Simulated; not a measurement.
# Optical response of AgI

AgI (space group P6₃mc, No. 186), with a = 4.590 Å and c = 7.520 Å. The response was computed with PBEsol and spin–orbit coupling, for independent particles, on a mesh of 9 × 9 × 5 k-points with the bands interpolated in between, with Gaussian lines of 0.17 eV full width.

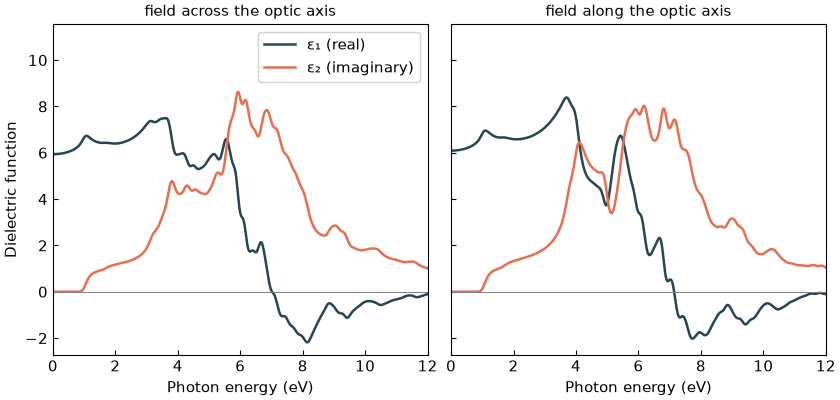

The curve of ε₁ starts from ε∞ = 5.94 with the field across the optic axis, which gives a refractive index of 2.44 for light well below the gap. ε₂ is largest at 5.9 eV, where it reaches 8.63, with further clear peaks at 3.8 and 6.8 eV. ε₁ turns negative at 7.0 eV. With the field along the optic axis, ε₁ starts from 6.09 (an index of 2.47). ε₂ is largest at 6.2 eV (8.03) and almost as large at 6.8 eV, with a further clear peak at 4.1 eV. ε₁ turns negative at 7.1 eV. The smallest vertical gap is 1.00 eV.

The attraction between electron and hole is left out; it would move strength to lower energies. Local fields are left out too. PBEsol as a rule gives too small a gap, so direct absorption probably starts at a higher energy in the real crystal.

Measured cost: 8.3 min on 4 threads of Intel Xeon Platinum 8559C (Emerald Rapids), shared host (SCF, optical response and bands, PBEsol, spin-orbit, AgI, 4 atoms, k-mesh 6×6×3, cutoff 420 eV, dense mesh 9×9×5).
